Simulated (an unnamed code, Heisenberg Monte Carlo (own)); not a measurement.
**GdN: the spin model worked by hand**

Given the computed couplings of GdN, work out by hand what they imply, and check the program's own numbers.

Main program and level: unnamed code; PBEsol with U = 6 eV on Gd f; plane-wave spin-polarised DFT, collinear, default PAW files, exchange couplings from one run's states.

The database entry behind the starting cell differs from later determinations by our own check (about 0.3 % long), so it need not match the best structure at ambient conditions.

In doubt: couplings from runs with rigid moments are approximate, which bears on exchange couplings and what follows from them.

## (1) Set-up

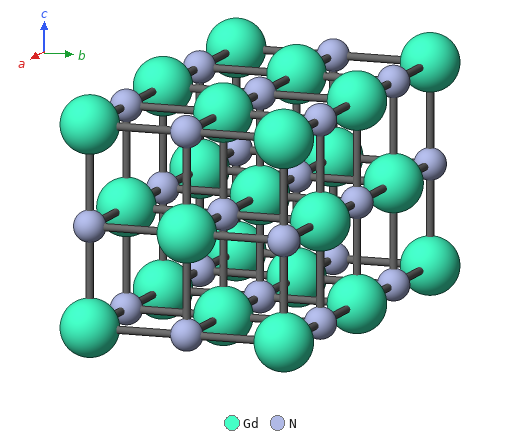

Start, viewed slightly off an axis; gadolinium teal, nitrogen light blue. 2×1×1 cells are drawn. This picture shows the conventional cell, with its axes. Some periodic images of atoms are drawn too.

## (2) The couplings

Input file input.yaml:

```yaml
crystal:
  lattice:
    - [0.0, 2.4995, 2.4995]
    - [2.4995, 0.0, 2.4995]
    - [2.4995, 2.4995, 0.0]
  atoms:
    - { symbol: Gd, position: [0.0, 0.0, 0.0], spin: 6.9 }
    - { symbol: "N", position: [0.5, 0.5, 0.5] }
magnetization:
  spin_polarized: true
kpoints:
  mp_grid: { grid: [10, 10, 10] }
  band_path:
    path:
      - [0.0, 0.0, 0.0]
      - [0.5, 0.0, 0.5]
      - [0.625, 0.25, 0.625]
      - [0.375, 0.375, 0.75]
      - [0.0, 0.0, 0.0]
      - [0.5, 0.5, 0.5]
      - [0.5, 0.25, 0.75]
    npoints: 11
hamiltonian:
  xc: pbesol
  hubbard:
    sites: [{ species: Gd, l: f, u_eff: 6.0 }]
    projectors: ortho-atomic
scf:
  occupations: { method: fermi_dirac, width: 0.1 }
  lower_state_search: "off"
output:
  write_bands: true
  eigenstates:
    nscf_kmesh: { grid: [14, 14, 14] }
    top_band: c36
    exchange_couplings: { magnetic: [{ species: Gd }] }
checkpoint:
  read: ground.run
```

Command:

```console
> dft run input.yaml --threads 4 --pin off --max-ram 8192MiB --backend cpu --events-out ev --progress --plain --runs-dir out
```

Numbers of over 12 decimals in the logs are rounded to 6 here.

Output:

```text
[...]
k-point 1 ↑: bands = [... 8 lower, 7.5983, 7.7996, 7.7996, 7.8143, 13.6722, 13.9880, 13.9880, 16.7613, ... 3 higher]
  k-point 2 ↑: bands = [... 8 lower, 7.6288, 7.7655, 7.7655, 7.8157, 12.3663, 13.1539, 13.1539, 17.0814, ... 3 higher]
  k-point 46 ↓: bands = [... 8 lower, 16.8535, 18.3066, 18.8668, 18.8942, 18.9544, 19.0130, 19.0407, 19.3580, ... 3 higher]
Occupation matrices written to <dir>
[key lines of the parts left out:]
SCF converged after 2 iterations
Magnetization: 6.9986 μB (14.9993 up, 8.0007 down)
Free energy (F): -9609.572367 eV
Fermi energy:    14.218857 eV
```

Elapsed: 2.4 min, on 4 threads of Arm Neoverse V2, shared host; peak memory 2.1 GiB; 9.4 min of CPU time.

This run about the ferromagnetic state, at constrained moments, gave the couplings below. The convention is E = −Σ J_ij e_i·e_j over ordered pairs of unit vectors, so every pair counts twice and J > 0 favours parallel moments. The Gd atoms that carry the moments see the same couplings, so one of them stands for all; s is +1 for neighbours whose moment is parallel in this state and −1 for opposed ones.

```csv
distance (Å),neighbours z,s,J (meV)
3.53,12,+1,0.642
5.00,6,+1,0.102
6.12,24,+1,0.0107
7.07,12,+1,0.0339
7.90,24,+1,0.0201
8.66,8,+1,0.00211
9.35,48,+1,0.00234
10.00,6,+1,0.00623
10.60,24,+1,0.00217
10.60,12,+1,0.00685
```

Shells beyond 10.60 Å are left out: from this cut on the running sum stays, over the next shells, within 2.5 % of the sum out to 11.2 Å, so closeness to the program's value is partly built in; the exercise shows the formula.

## (3) Mean-field temperature

In mean field each spin sees h = 2 J₀ m along its own direction, with J₀ = Σ z s J (the 2 comes from counting each pair twice). For classical unit spins m = coth x − 1/x with x = h/k_BT, which is x/3 for small x, so order sets in at k_BT = 2 J₀/3.

| distance (Å) | z × s × J | term (meV) | running J₀ (meV) | 2 J₀/3k_B (K) |
| --- | --- | --- | --- | --- |
| 3.53 | 12 × (+1) × (0.642) | 7.70 | 7.70 | 59.6 |
| 5.00 | 6 × (+1) × (0.102) | 0.612 | 8.32 | 64.3 |
| 6.12 | 24 × (+1) × (0.0107) | 0.257 | 8.57 | 66.3 |
| 7.07 | 12 × (+1) × (0.0339) | 0.407 | 8.98 | 69.5 |
| 7.90 | 24 × (+1) × (0.0201) | 0.482 | 9.46 | 73.2 |
| 8.66 | 8 × (+1) × (0.00211) | 0.0169 | 9.48 | 73.3 |
| 9.35 | 48 × (+1) × (0.00234) | 0.112 | 9.59 | 74.2 |
| 10.00 | 6 × (+1) × (0.00623) | 0.0374 | 9.63 | 74.5 |
| 10.60 | 24 × (+1) × (0.00217) | 0.0521 | 9.68 | 74.9 |
| 10.60 | 12 × (+1) × (0.00685) | 0.0822 | 9.76 | 75.5 |

With k_B = 0.08617 meV/K: T = 2 × 9.763 / (3 × 0.08617) = 75.5 K. The program, summing all shells, gives 77.2 K.

## (4) A magnon energy

A small precession e_i ∝ exp(iq·R_i) about the ferromagnet obeys ħω(q) = (2g/μ)[J(0) − J(q)], without damping, with g = 2, μ = 6.997 the moment in Bohr magnetons that a rotation carries, and J(q) = Σ J cos(q·R). At the point W, q = (0.500, 0.250, 0.750) in fractions of the reciprocal vectors:

| distance (Å) | z | Σ cos(q·R) | (z − Σ cos) × J (meV) |
| --- | --- | --- | --- |
| 3.53 | 12 | -4.00 | 10.3 |
| 5.00 | 6 | 2.00 | 0.408 |
| 6.12 | 24 | 8.00 | 0.171 |
| 7.07 | 12 | -4.00 | 0.542 |
| 7.90 | 24 | -8.00 | 0.643 |
| 8.66 | 8 | -8.00 | 0.0338 |
| 9.35 | 48 | 16.00 | 0.0749 |
| 10.00 | 6 | 6.00 | 0 |
| 10.60 | 24 | -8.00 | 0.0694 |
| 10.60 | 12 | -4.00 | 0.110 |

The sum is 12.3 meV, so ħω = 4 × 12.32 / 6.997 = 7.05 meV. The program's branch has 7.15 meV there.

## (5) Spin-wave stiffness

For small q, 1 − cos(q·R) ≈ (q·R)²/2, and the mean over directions gives q²R²/6. So ħω = D q² with D = (4/μ) Σ z J R²/6 = 19.2 meV Å² from the listed shells; the program's fit gives 20.5 meV Å². The weight R² lets far shells count more here than in J₀, so the short table is less accurate for D.

## (6) A check against total energies

The energy of a collinear order is −Σ z s J a spin, with the signs s of that order. Summed by program over every pair out to 11.2 Å, against the free energies of self-consistent runs at a smearing of 0.1 eV (meV a magnetic atom, above «ferro +»; q in fractions of the reciprocal vectors of the smallest cell):

| typed order | from the couplings | self-consistent | largest moment (μB) |
| --- | --- | --- | --- |
| antiferro q=(0,0,1/2) +− | 10.2 | 10.3 | 6.92 |
| antiferro q=(0,1/2,1/2) +− | 11.6 | 11.4 | 6.92 |

## (7) Summary of results

| Property | Result |
| --- | --- |
| J₀ from the table | 9.76 meV |
| mean-field temperature by hand | 75.5 K |
| mean-field temperature of the program | 77.2 K |
| magnon at W, by hand and by the program | 7.05 and 7.15 meV |
| spin-wave stiffness, by hand and by the program | 19.2 and 20.5 meV Å² |

**Reading.** The table gives J₀ = 9.76 meV and a mean-field temperature of 75.5 K, 2.1 % from the program's value. Summed by distance, the neighbours at 3.53 Å support the order most, with 7.70 meV. The couplings miss the energies of the other orders by up to 2 %; leaving out the last 1 Å of pairs moves the sums by up to 0.370 meV. Fluctuations lower the estimate: 65.4 K by Tyablikov, 60.1 K by Monte Carlo (own code), smoothed heat-capacity peak and 66.5 K by its susceptibility peak, against 77.2 K in mean field.

**Limits.** Couplings at another state differ pair by pair by 22 % of their summed size (both at rigid moments); this tests the other formula, not the couplings tabled. In sibling runs with other settings (the kind of rotation, the Hubbard U, the functional and Hund's J; 1 of 6 at rigid moments) the mean-field temperature, where this order stays the lowest by its couplings, runs from 31.7 to 81.8 K. This exercise is set only for crystals whose listed pairs give the program's mean-field value within 4 %, so that agreement is no test of the method. Temperatures are for classical spins of fixed length. Couplings of f moments are uncertain: rigid ones can be several times the constrained ones, and both can miss. Leaving out the upper third of the empty bands moves the rigid couplings of this run by 19 % of the largest, so the sums are far from converged. The cell is a database entry; whether it is the phase that this substance takes at low temperature was not checked, so the results belong to this structure alone. The program's own search for lower states was off in the run that this rests on. The 4f shell is half filled, so it carries no orbital moment to first order.

[Logs and program files are shortened in this print: banners, set-up blocks, solver, clock and traceback lines can be left out without a mark of their own.]

[Logs are printed without paths, hosts, clocks, repeated set-up lines and the standing remarks that a program may print on its own settings, such as how far it seeks lower states.]

[Hosts, paths, dates, database ids (printed as entryN), source tags and the programs' standing remarks are cut or masked in the printed files.]

[Where a cell is said to come from a database of computed structures, the database is the Materials Project.]
